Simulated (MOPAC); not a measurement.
# PM6 run of C4H10 (isobutane)

Aim: a structure relaxation of C4H10 (isobutane). 

The results are computed with MOPAC 23.2.5.

**Experimental background.**

From NIST CCCBDB, for the gas: dipole moment 0.13 D.

From Active Thermochemical Tables, for the gas at 298.15 K: heat of formation -32.4 kcal/mol.

The results are compared with them further down.

## (1) Starting point

C4H10: 14 atoms, total charge 0, spin state singlet. SMILES: `CC(C)C`. All atoms were displaced at random from a relaxed shape. The run starts from this shape.

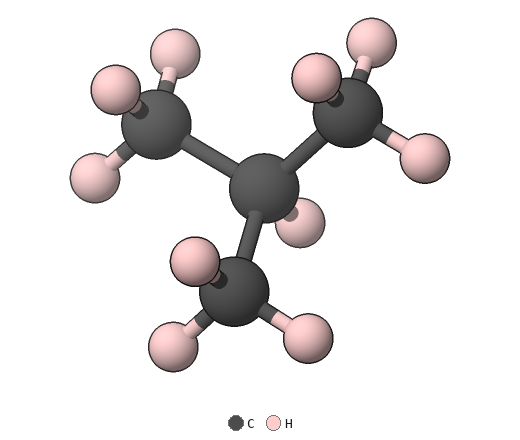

Viewed from a chosen angle; carbon dark grey, hydrogen pink.

## (2) A structure relaxation at PM6

Input file calc.mop:

```
GNORM=0.01 GRADIENTS BONDS CYCLES=300 DISP PM6 AUX(PRECISION=9) THREADS=1
optimise of C4H10

C     -0.529375     1.086680    -0.806981
C     -0.346731    -0.034078     0.221620
C      0.847577     0.292565     1.147926
C     -0.174788    -1.369754    -0.440965
H     -1.401937     0.902543    -1.436581
H     -0.670947     2.064617    -0.340417
H      0.347537     1.147953    -1.463878
H     -1.233757    -0.035778     0.864523
H      1.797703     0.328506     0.537621
H      0.984773    -0.469620     1.886553
H      0.747711     1.257470     1.629654
H     -0.071867    -2.161179     0.298039
H      0.695394    -1.418082    -1.071963
H     -1.043449    -1.610687    -1.049003
```

The run is started by

```console
$ mopac calc.mop
```

calc.out:

```text
MOPAC v23.2.5
PM6 CALCULATION RESULTS
[...]
 *  GNORM      - EXIT WHEN GRADIENT NORM DROPS BELOW 0.010
[...]
           Empirical Formula: C4 H10  =    14 atoms
      MOLECULAR POINT GROUP   :   C3v
[...]
 CYCLE:     1 TIME:   0.008 TIME LEFT:  2.00D  GRAD.:    60.446 HEAT: -25.84469
[...]
 CYCLE:    50 TIME:   0.000 TIME LEFT:  2.00D  GRAD.:     0.017 HEAT: -27.50864
[...]
     SCF FIELD WAS ACHIEVED
[...]
                              SUM =        -27.50864 KCAL/MOL = FINAL HEAT OF FORMATION
          TOTAL ENERGY            =       -626.70432 EV
          ELECTRONIC ENERGY       =      -2528.07303 EV
          CORE-CORE REPULSION     =       1901.36871 EV
          COSMO AREA              =        114.77 SQUARE ANGSTROMS
          COSMO VOLUME            =        102.48 CUBIC ANGSTROMS
          GRADIENT NORM           =          0.01739          =       0.00465 PER ATOM
          IONIZATION POTENTIAL    =         11.211909 EV
          HOMO LUMO ENERGIES (EV) =        -11.212  4.416
          NO. OF FILLED LEVELS    =         13
          MOLECULAR WEIGHT        =         58.1230         POINT GROUP:  C3v
[...]
                             CARTESIAN COORDINATES
   1    C       -0.528624040     1.089149461    -0.814783462
   2    C       -0.343677393    -0.014505426     0.235320591
   3    C        0.860726347     0.291371284     1.135811503
   4    C       -0.181188374    -1.382788567    -0.440123013
   5    H       -1.401967400     0.896152286    -1.446028935
   6    H       -0.670376585     2.067345638    -0.344068310
   7    H        0.341601033     1.166733057    -1.475173209
   8    H       -1.261169033    -0.046403063     0.875654232
   9    H        1.791750767     0.337373637     0.560924392
  10    H        0.988686188    -0.477287560     1.904770148
  11    H        0.743075564     1.253030754     1.645613934
  12    H       -0.072526288    -2.182295956     0.299805151
  13    H        0.703621481    -1.411140763    -1.084886155
[...]
              NET ATOMIC CHARGES AND DIPOLE CONTRIBUTIONS
  ATOM NO.   TYPE          CHARGE      No. of ELECS.   s-Pop       p-Pop
    1          C          -0.506205        4.5062     1.08943     3.41677
    2          C           0.068800        3.9312     1.07110     2.86010
    3          C          -0.506188        4.5062     1.08944     3.41675
    4          C          -0.506213        4.5062     1.08942     3.41679
    5          H           0.148402        0.8516     0.85160
    6          H           0.148432        0.8516     0.85157
    7          H           0.152151        0.8478     0.84785
    8          H           0.102836        0.8972     0.89716
    9          H           0.152161        0.8478     0.84784
   10          H           0.148423        0.8516     0.85158
   11          H           0.148407        0.8516     0.85159
   12          H           0.148431        0.8516     0.85157
[...]
 DIPOLE           X         Y         Z       TOTAL
 POINT-CHG.    -0.071    -0.003     0.050     0.087
 HYBRID         0.150     0.005    -0.105     0.184
 SUM            0.079     0.003    -0.056     0.097
[...]
 * JOB ENDED NORMALLY *
[...]
```

Wall time 0.16 s (1 thread of Arm Neoverse N1, shared host).

The path in brief:

```csv
step,energy from the first frame kept (eV),largest force (eV/Å)
0,0.0000,1.4936
2,-0.0624,0.5906
4,-0.0672,0.4694
6,-0.0705,0.1989
8,-0.0717,0.0714
10,-0.0720,0.0859
12,-0.0721,0.0135
14,-0.0721,0.0056
16,-0.0722,0.0050
18,-0.0722,0.0017
20,-0.0722,0.0015
22,-0.0722,0.0015
24,-0.0722,0.0011
26,-0.0722,0.0010
28,-0.0722,0.0010
30,-0.0720,0.0152
32,-0.0722,0.0009
34,-0.0722,0.0008
36,-0.0722,0.0005
38,-0.0722,0.0005
40,-0.0722,0.0004
42,-0.0722,0.0004
44,-0.0722,0.0004
46,-0.0722,0.0014
48,-0.0722,0.0004
49,-0.0722,0.0004
```

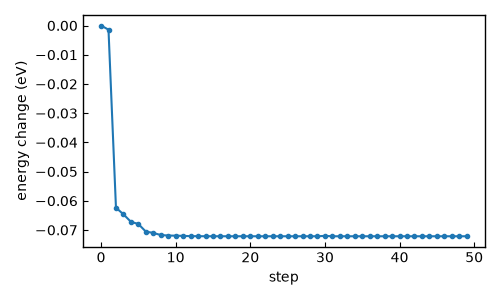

Energy along the run.

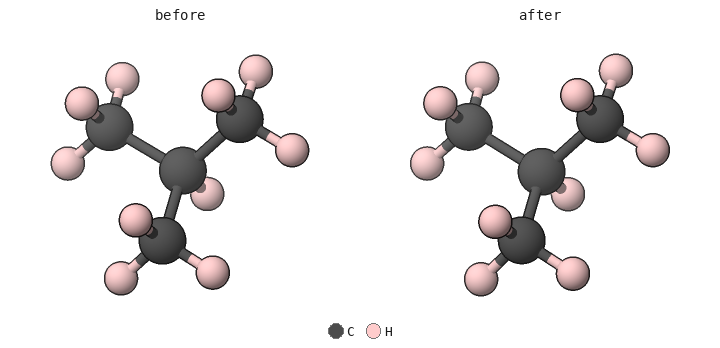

Before and after, at one scale.

After the run. Bond lengths: C1–C2 1.535 Å, C2–C3 1.535 Å, C2–C4 1.535 Å, C1–H5 1.095 Å, C1–H6 1.095 Å, C1–H7 1.095 Å, C2–H8 1.119 Å, C3–H9 1.095 Å, C3–H10 1.095 Å, C3–H11 1.095 Å, C4–H12 1.095 Å, C4–H13 1.095 Å, C4–H14 1.095 Å. Some angles: C1–C2–C3 110.7°, C1–C2–C4 110.7°, C3–C2–C4 110.7°, C1–C2–H8 108.3°, C3–C2–H8 108.3°, C4–C2–H8 108.3°, C2–C1–H5 111.3°, C2–C1–H6 111.3°, C2–C1–H7 111.6°, C2–C3–H9 111.6°.

## (3) Results

Level: PM6.

```
               quantity           value
total energy at the end    -23.03096 Eh
          dipole moment          0.10 D
            HOMO energy       -11.21 eV
            LUMO energy         4.42 eV
          HOMO–LUMO gap        15.63 eV
      heat of formation  -27.5 kcal/mol
```

In words: At the final geometry: Bond lengths: C1–C2 1.535 Å, C2–C3 1.535 Å, C2–C4 1.535 Å, C1–H5 1.095 Å, C1–H6 1.095 Å, C1–H7 1.095 Å, C2–H8 1.119 Å, C3–H9 1.095 Å, C3–H10 1.095 Å, C3–H11 1.095 Å, C4–H12 1.095 Å, C4–H13 1.095 Å, C4–H14 1.095 Å. Some angles: C1–C2–C3 110.7°, C1–C2–C4 110.7°, C3–C2–C4 110.7°, C1–C2–H8 108.3°, C3–C2–H8 108.3°, C4–C2–H8 108.3°, C2–C1–H5 111.3°, C2–C1–H6 111.3°, C2–C1–H7 111.6°, C2–C3–H9 111.6°. The optimisation took 49 steps and changed the energy by -0.072 eV. The measured dipole moment is 0.13 D (NIST CCCBDB); the computed value is 0.03 D (26 %) too low. The measured heat of formation at 298 K is -32.4 kcal/mol (Active Thermochemical Tables); the method is off by +4.8 kcal/mol.
